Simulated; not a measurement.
# Al with a Al vacancy: spectral function in the small cell's zone, part 3 of 3

Aim: the bands of Al with a Al vacancy unfolded onto the small cell's zone, to see what the defect does to them.

DFT, PBE, plane-wave PAW, default files, scalar-relativistic.

So far. Step 2 (The host crystal): The run ends at a pressure of -0.54 GPa.

### 4. Effective bands (continued)

Window up to 2.7 eV. Shell moments, by row:

| element | shell | occupied states an atom | centre of occupied part (eV) | rms width of occupied part (eV) | centre up to the window's top (eV) | rms width up to the window's top (eV) |
| --- | --- | --- | --- | --- | --- | --- |
| Al | 3s | 0.9356 | -4.758 | 3.018 | -3.059 | 3.79 |
| Al | 3p | 2.024 | -4.192 | 2.721 | -2.612 | 3.453 |

Shapes are the site's partial DOS without matrix elements, which overweights lines from ligand s bands. Emission peaks, by row:

| line | energy (eV) | height (%) |
| --- | --- | --- |
| Al K-beta | -7 | 61.05 |
| Al K-beta | -5.05 | 76.83 |
| Al K-beta | -3.65 | 94.42 |
| Al K-beta | -2.3 | 100 |
| Al K-beta | -0.8 | 95.77 |
| Al L2,3 | -9.4 | 54.25 |
| Al L2,3 | -8.25 | 63.19 |
| Al L2,3 | -7.05 | 74.06 |
| Al L2,3 | -6.05 | 76.69 |
| Al L2,3 | -5.15 | 86.62 |
| Al L2,3 | -3.4 | 93.33 |
| Al L2,3 | -1.75 | 87.09 |
| Al L2,3 | -0.8 | 100 |

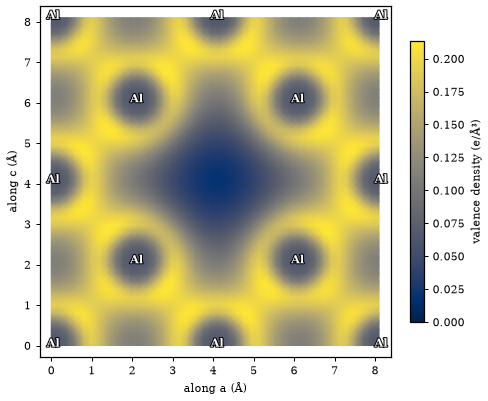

Valence density in the ac plane at fractional y = 0.000, through the centre, with atoms of Al within 0.45 Å of it. It is the smooth field of the valence electrons, not physical close to the nuclei.

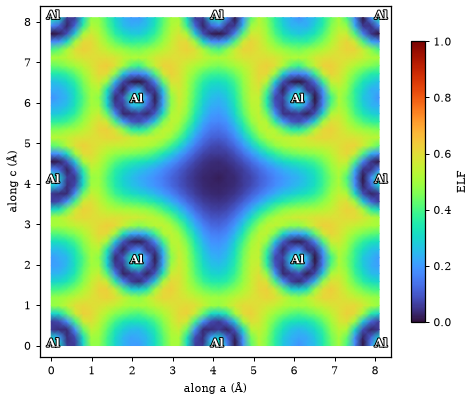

ELF in the ac plane at fractional y = 0.000, through the centre, with atoms of Al within 0.45 Å of it. It is the smooth field of the valence electrons, not physical close to the nuclei.

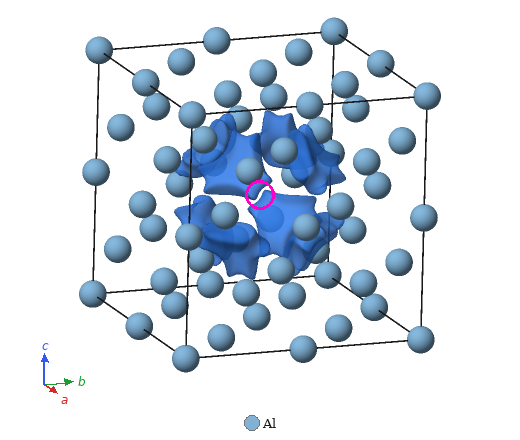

Surface of ELF = 0.66. A ring marks the centre wherever it is empty.

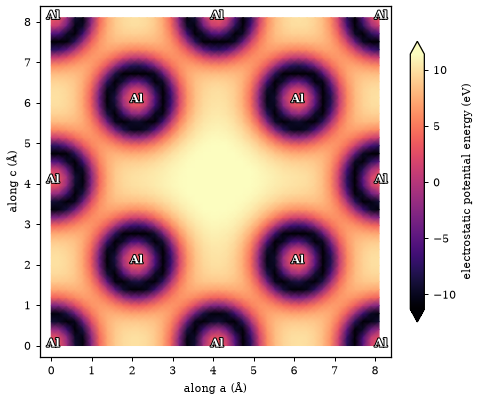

Electrostatic potential energy in the ac plane at fractional y = 0.000, through the centre, with atoms of Al within 0.45 Å of it. With pseudopotentials it is smooth inside the atoms' cores, unlike the true potential.

Recipe: projected DOS times atomic cross section and asymmetry factor (linear light, 54.7° from the polarisation), occupied states only, Fermi edge at 20 K, a Lorentzian width of 0.1 eV growing by 0 eV per eV of binding energy, and a resolution of 0.2 eV. Curves are cut 10 eV under the photon energy, above any shell that the free atom's threshold puts out of reach, or at the lower edge of the window: 11.2 eV at 21.2 eV, 12.7 eV at 60 eV, 12.7 eV at 1486.7 eV and 12.7 eV at 5414.7 eV. Matrix elements of the solid and inelastic losses aren't modelled, nor non-dipole terms, which matter above 3 keV.

Share of each shell in the spectrum's area (%), by photon energy:

| shell | 21.2 eV | 60 eV | 1486.7 eV | 5414.7 eV |
| --- | --- | --- | --- | --- |
| Al 3s | 50.4 | 37.1 | 80.2 | 93.1 |
| Al 3p | 49.6 | 62.9 | 19.8 | 6.9 |

States with weight above 0.08 nearest the zero at X of the zone, within the window kept, -8.8 to 2.9 eV (levels that the program groups as degenerate share a row):

| E (eV) | weight, total |
| --- | --- |
| -2.70 | 0.96 |
| -1.45 | 0.66 |
| -1.21 | 0.29 |

States with weight above 0.08 nearest the zero at U of the zone, within the window kept, -8.8 to 2.9 eV (levels that the program groups as degenerate share a row):

| E (eV) | weight, total |
| --- | --- |
| -1.81 | 0.25 |
| -1.77 | 0.50 |
| -1.24 | 0.25 |
| -1.20 | 0.22 |
| -1.15 | 0.24 |
| -1.03 | 0.47 |
| -0.35 | 0.50 |
| -0.32 | 0.25 |
| 0.32 | 0.17 |

States with weight above 0.08 nearest the zero at K of the zone, within the window kept, -8.8 to 2.9 eV (levels that the program groups as degenerate share a row):

| E (eV) | weight, total |
| --- | --- |
| -1.81 | 0.25 |
| -1.77 | 0.50 |
| -1.24 | 0.25 |
| -1.20 | 0.22 |
| -1.15 | 0.24 |
| -1.03 | 0.47 |
| -0.35 | 0.50 |
| -0.32 | 0.25 |
| 0.32 | 0.17 |

The largest force component on a free atom is 0.001 eV/Å, so the atoms are at rest for these settings too. At the Fermi level the DOS is 6.61 states/eV a cell, and on the broadened curves Al 3p holds 64 % of the total there.

### 5. Outcome

```yaml
least_gap_of_the_main_run_on_its_meshes_and_path: under 0.05 eV or none
weight_of_the_stored_levels_near_the_edges_6_ev_each_way_at_most_held_by_levels_of_under_half_a_state: 58 %, in 4.3 levels a point
strongest_listed_peak_within_13_ev_of_the_zero_at_1486p7_ev: 0.8 eV binding, mostly Al 3s
strongest_listed_peak_within_13_ev_of_the_zero_at_21p2_ev: 0.8 eV binding, mostly Al 3p
```

What this shows: In Al with a Al vacancy, 24 % of the unfolded weight of the stored levels near the edges (6 eV each way at most) lies in levels of weight 0.8 or more, which follow one band of the small cell, and 58 % in levels under 0.5; close or degenerate levels can share a band's weight without a visible splitting, and the cell has no clear gap on its mesh. At 21.2 eV the valence spectrum has its highest listed peaks within 10.8 eV at 0.8 eV (Al 3p), 2.2 eV (Al 3p), 2.6 eV (Al 3p), 3.6 eV (Al 3p) and 3.9 eV (Al 3p). At 1486.7 eV the valence spectrum has its highest listed peaks within 12.2 eV at 0.8 eV (Al 3s), 1.8 eV (Al 3s), 3.5 eV (Al 3s), 4.0 eV (Al 3s) and 5.2 eV (Al 3s). The shell named is the one with most of the intensity, cross sections included, not always the one with most states there. In the main run, from 1486.7 eV towards hard X-rays the Al 3s share grows by 13 points, as its cross section falls more slowly with photon energy than those of the shells it gains on. Point labels of the unfolded spectra are those of the small cell's ideal zone; band tables of other cells use their own zones, and a strained cell shifts the points a little. One cell of 31 atoms and one direction of each star were sampled; over many such cells the split levels would merge into broadened bands.

Measured cost of this study's runs, whether or not they are used above (PBE, Al, cutoff 420 eV), all on 2 threads of Arm Neoverse V1, shared host:

| run | atoms | k-mesh | wall time |
| --- | --- | --- | --- |
| SCF | 1 | 10×10×10 | 0.28 s |
| relaxation of atoms | 31 | 4×4×4 | 37 s |
| SCF, states at listed k-points and DOS | 31 | 4×4×4 | 76 s |

[Logs are printed without paths, hosts, clocks, repeated set-up lines and the standing remarks that a program may print on its own settings, such as how far it seeks lower states.]

[Hosts, paths, dates, database ids (printed as entryN), source tags and the programs' standing remarks are cut or masked in the printed files.]

[Maps of the electrostatic potential energy from the program leave out the sawtooth potential of an applied field or a dipole correction, so their vacuum need not be flat; work functions include it.]
